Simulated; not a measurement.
# How many bands does the GW gap of TlBr (Pm-3m) need?, part 2 of 2

Wanted: a G0W0 gap for TlBr (Pm-3m) that is converged in bands and cutoff, or an estimate of the limit.

G0W0 on PBE, plane waves, PAW; PAW set soft_1. Known limits of the many-body steps: not at the basis limit; no spin-orbit coupling; coarse k mesh.

So far. Step 4 (404 empty bands, screening to 200 eV): Against the run with 4×4×4 mesh, 188 empty bands, screening to 120 eV, PAW set soft_1 files, the gap moves by +0.16 eV.

**5. Changing the frequency model: 4×4×4 mesh, 188 empty bands, screening to 120 eV, plasmon pole, PAW set soft_1 files**

A plasmon pole stands in for the full frequency dependence of the screening; this run shows what that costs in accuracy. Bands and cutoff differ from the step before, so it is read against an earlier run that matches them.

File input.yaml:

```yaml
crystal:
  lattice:
    - [3.98, 0.0, 0.0]
    - [0.0, 3.98, 0.0]
    - [0.0, 0.0, 3.98]
  atoms:
    - { symbol: Tl, position: [0.0, 0.0, 0.0] }
    - { symbol: Br, position: [0.5, 0.5, 0.5] }
kpoints:
  mp_grid: { grid: [4, 4, 4] }
hamiltonian:
  xc: pbe
  pseudopotentials: { kind: paw, paw: { folder: soft_1 } }
scf:
  occupations: { method: fixed }
gw:
  n_empty_bands: 188
  ecut_chi: 120
  qp_bands: [v2, c2]
  qp_kpoints: band_edges
  screening: { model: godby_needs }
```

On the command line:

```console
> dft run input.yaml --threads 24 --pin off --max-ram 82944MiB --backend cuda --events-out ev --progress --plain --runs-dir out --devices 1 --max-vram 78GiB
```

Numbers of over 12 decimals in the logs are rounded to 6 here.

The log of the run:

```text
GPUs: using 1 of 1 available (devices: 1).
[...]
GPU FFT provider: cuFFT
GPU libraries: cuBLAS 13.8.1, cuFFT 12.4.0, cuSOLVER 12.3.2
[...]
Crystal: 2 atoms, lattice volume = 63.045 Å³
Basis set: ecut = 420 eV, 1237 PW (Γ)
Bands: 14, of which v1, the nominal top of the filled ones, is band 10 counted from 1 (9 counted from 0)
Symmetry: 48 space group operations
[...]
k-points: 10 of 64
[...]
3    12     10.6990    -8.4421    -3.9499   -12.8337  0.8007    11.1424    11.1407  root
[...]
9     9      3.3394   -19.0122     2.9507   -15.0207  0.7768     2.2905     2.2986  root
     9    10      3.3394   -19.0122     2.9507   -15.0207  0.7768     2.2905     2.2986  root
     9    11      7.3945    -6.0888    -3.2976    -9.5470  0.8220     7.5553     7.5551  root
     9    12      7.3945    -6.0888    -3.2976    -9.5470  0.8220     7.5553     7.5551  root
[key lines of the parts left out:]
SCF converged after 7 iterations
Free energy (F): -14231.168012 eV
Fermi energy:    5.256802 eV
```

It took 3.1 s on 1 × NVIDIA GB200 (shared by 2 runs) with 24 threads of Arm Neoverse V2, shared host; peak memory 1.2 GiB.

Numbers from this step:

```yaml
bands_summed: 198
plasmon_pole_fit_frequency: 20.91 eV
rpa_eps_infinity_on_this_mesh_eigenvalues: 6.580, 6.580, 6.580
plane_waves_in_the_screening_matrix: 179
g0w0_gap_on_the_mesh: 2.806 eV
k_of_the_valence_top: 0, 0, -0.5
k_of_the_conduction_bottom: 0, 0, -0.5
starting_gap_on_the_mesh: 1.855 eV
least_direct_g0w0_gap_on_the_computed_points: 2.806 eV
```

Against the run with 4×4×4 mesh, 188 empty bands, screening to 120 eV, PAW set soft_1 files, the gap moves by −0.017 eV.

**6. Changing the files: 4×4×4 mesh, 188 empty bands, screening to 120 eV, hard PAW files**

Other atomic data (hard PAW) test the pseudisation: the cutoff goes from 420 to 680 eV and the valence electrons from 20 to 38, which opens shells that were frozen.

This step: G0W0 on PBE, plane waves, PAW.

input.yaml, the sections that differ from step 5:

```yaml
hamiltonian:
  xc: pbe
  pseudopotentials: { kind: paw, source: dft }
gw:
  n_empty_bands: 188
  ecut_chi: 120
  qp_bands: [v2, c2]
  qp_kpoints: band_edges
  screening: { model: contour_deformation }
# crystal, kpoints, scf: as in step 5
```

The log of the run:

```text
GPUs: using 1 of 1 available (devices: 1).
[...]
GPU FFT provider: cuFFT
GPU libraries: cuBLAS 13.8.1, cuFFT 12.4.0, cuSOLVER 12.3.2
[...]
Crystal: 2 atoms, lattice volume = 63.045 Å³
Basis set: ecut = 680 eV, 2517 PW (Γ)
Bands: 23, of which v1, the nominal top of the filled ones, is band 19 counted from 1 (18 counted from 0)
Symmetry: 48 space group operations
[...]
k-points: 10 of 64
[...]
3    21     12.6994    -8.4356    -4.0531   -12.8286  0.7596    13.0429    13.0392  root
[...]
9    18      5.3377   -19.0153     3.0678   -15.0209  0.7170     4.3786     4.4110  root
     9    19      5.3377   -19.0153     3.0678   -15.0209  0.7170     4.3786     4.4110  root
     9    20      9.3951    -6.0969    -3.3199    -9.5550  0.8014     9.5336     9.5333  root
     9    21      9.3951    -6.0969    -3.3199    -9.5550  0.8014     9.5336     9.5333  root
[key lines of the parts left out:]
SCF converged after 8 iterations
Free energy (F): -20689.939741 eV
Fermi energy:    7.257089 eV
```

Elapsed: 3.5 s, on 1 × NVIDIA GB200 (shared by 2 runs) with 24 threads; peak memory 1.3 GiB.

This step gave:

```yaml
bands_summed: 207
rpa_eps_infinity_on_this_mesh_eigenvalues: 6.582, 6.582, 6.582
plane_waves_in_the_screening_matrix: 179
g0w0_gap_on_the_mesh: 2.802 eV
k_of_the_valence_top: 0, 0, -0.5
k_of_the_conduction_bottom: 0, 0, -0.5
starting_gap_on_the_mesh: 1.854 eV
least_direct_g0w0_gap_on_the_computed_points: 2.802 eV
```

Against the run with 4×4×4 mesh, 188 empty bands, screening to 120 eV, PAW set soft_1 files, the gap moves by −0.02 eV.

**7. Side by side**

Times are wall times on 1 × NVIDIA GB200 (shared by 2 runs) with 24 threads of Arm Neoverse V2, shared host, good to a factor of about two.

```tsv
mesh	files	frequency	bands summed	cutoff (eV)	start (eV)	G0W0 (eV)	time	host memory (GiB)
4×4×4	PAW set soft_1	contour deformation	76	60	1.855	2.636	2.8 s	1.1
4×4×4	PAW set soft_1	contour deformation	198	120	1.855	2.823	3.7 s	1.2
4×4×4	PAW set soft_1	contour deformation	414	200	1.855	2.981	4.3 s	1.5
4×4×4	PAW set soft_1	plasmon pole	198	120	1.855	2.806	3.1 s	1.2
4×4×4	hard PAW	contour deformation	207	120	1.854	2.802	3.5 s	1.3
```

How the two edges are built up, in eV (the quasiparticle level is the starting level plus Σx plus Σc less Vxc):

```tsv
run	edge	start	Σx	Σc	Vxc	Z	QP
76 bands	valence top	5.26	-19.00	1.89	-16.67	0.77	4.81
76 bands	conduction bottom	7.11	-6.82	-3.08	-10.24	0.80	7.45
198 bands	valence top	5.26	-19.00	1.52	-16.67	0.76	4.45
198 bands	conduction bottom	7.11	-6.82	-3.26	-10.24	0.80	7.27
414 bands	valence top	5.26	-19.00	1.28	-16.67	0.76	4.21
414 bands	conduction bottom	7.11	-6.82	-3.34	-10.24	0.80	7.19
```

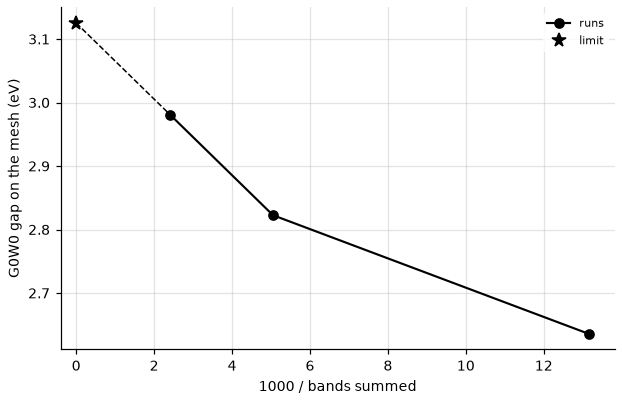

The gap against one over the number of bands; the dashed line carries the two highest rungs to the limit.

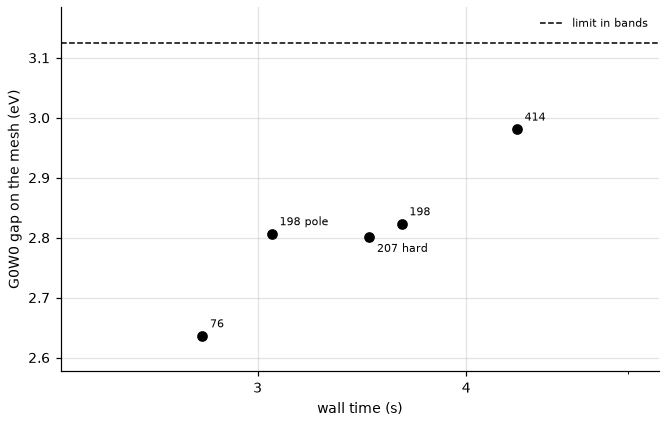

Result against wall time.

**8. Results**

- 76 bands, 60 eV: 2.636 eV
- 198 bands, 120 eV: 2.823 eV
- 414 bands, 200 eV: 2.981 eV
- estimated limit in bands and cutoff: 3.13 eV
- mesh and start: 4×4×4, PBE

A line in one over the bands through the two highest rungs gives 3.13 eV, +0.14 eV from the top rung; the pair below gives 2.94 eV, so the estimate is still climbing. The rungs stand 0.49 eV (76 bands), 0.30 eV (198 bands) and 0.14 eV (414 bands) from it. From 76 to 414 bands the gap moves by +0.34 eV. Σc changes by −0.60 eV at the valence top and −0.26 eV at the conduction bottom, so the valence edge carries most of the change. The plasmon-pole model gives −0.02 eV against contour deformation, 2 % of the correction. Hard PAW files move the gap by −0.02 eV at equal bands and cutoff, −0.001 eV of it in the start. The 4×4×4 mesh is coarse for this cell (its supercell is 16 Å along the shortest edge). The RPA ε∞ on it, from the PBE start, is 6.58; such meshes misread the long-range screening, most where the gap is narrow. Where an edge is built on 6p states of lead, bismuth or thallium, scalar-relativistic gaps usually stand too wide, by a few tenths to over one eV. The many-body steps are scalar-relativistic: spin-orbit coupling is not in them.

[Paths, hosts, dates, memory and timing lines, banners, echoed tables and standing remarks are left out of the program output.]

[Logs are printed without paths, hosts, clocks, repeated set-up lines and the standing remarks that a program may print on its own settings, such as how far it seeks lower states.]

[Runs of the session that timed out or met a known fault of the program may be left out.]

[Cells called generated may have been cut or substituted from an entry of the Crystallography Open Database or the Materials Project.]

[Hosts, paths, dates, database ids (printed as entryN), source tags and the programs' standing remarks are cut or masked in the printed files.]
